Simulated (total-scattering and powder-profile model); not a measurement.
# How small crystallites broaden the lines of Si₂N₂O

Si₂N₂O in the orthorhombic space group Cmc2₁; a = 8.869 Å, b = 5.493 Å and c = 4.849 Å. The lines were simulated for X-rays of 0.3542 Å with everything equal but the crystallites: large ones, ones of 30 nm and 8 nm, and ones with a microstrain of 0.1 %. The left panel shows the shape that the simulation gives one line, without its neighbours; the right one shows the widths of all lines.

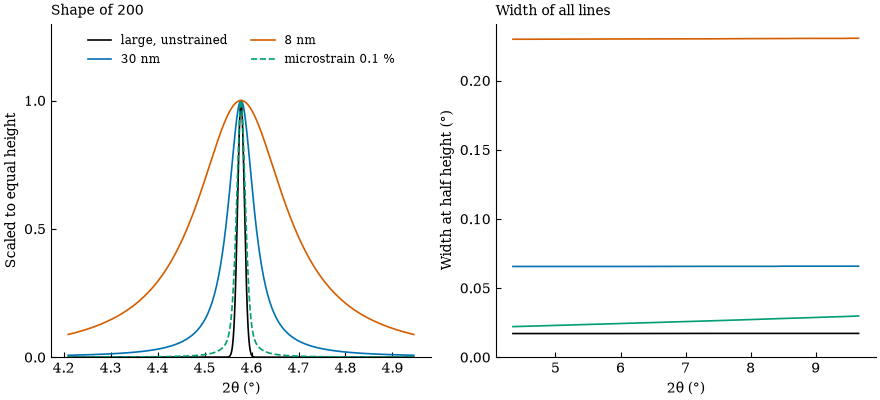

(200) at 4.6° is 0.017° wide for large, unstrained crystallites, which is the instrument's share, and 0.230° for crystallites of 8 nm. Scherrer's formula D = 0.9λ/(β cos θ), with the difference of 0.213° as β, gives 8.6 nm, close to the 8 nm put in. Microstrain, a spread of the lattice constants, broadens lines by 4ε tan θ and so acts most at high angles, while the size broadens them by 1/cos θ, nearly evenly at low angles. That difference tells the two apart.
